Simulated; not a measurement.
# Migration path: V_O in BPO₄

An O vacancy in BPO₄ (I4̄), in a supercell of 48 atoms with charge +2. A path for an O atom between two relaxed sites was found by the nudged elastic band method with five images, the highest of which climbs to the saddle (PBEsol). Points are images; the line only guides the eye.

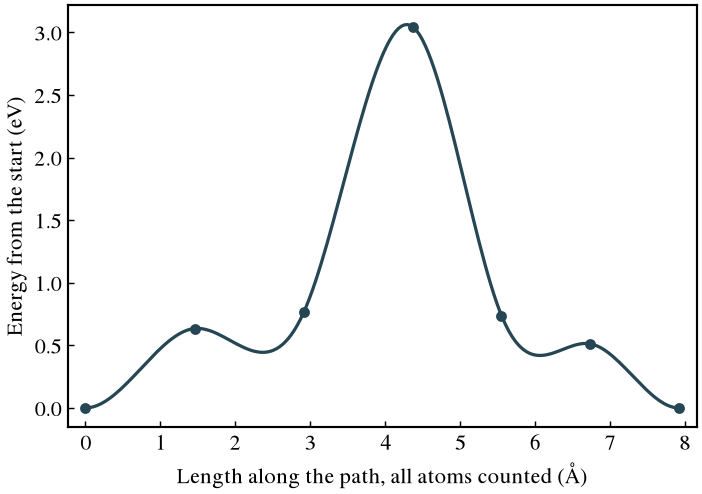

The barrier is 3.04 eV, the same both ways to within 0.01 eV. At the highest image the moving O atom is 1.38 Å from its nearest neighbour, a B atom, against 1.40 Å at the start. With an assumed attempt frequency of 10¹³ per second, that means practically no hops at 400 K. Charged cells stand in a uniform background.

Values given without a source come from calculations.

Measured cost: 5.7 min on 4 threads of Arm Neoverse V2, shared host (nudged elastic band, PBEsol, B8P8O31, 47 atoms, charge +2, k-mesh 1×1×1, cutoff 420 eV).
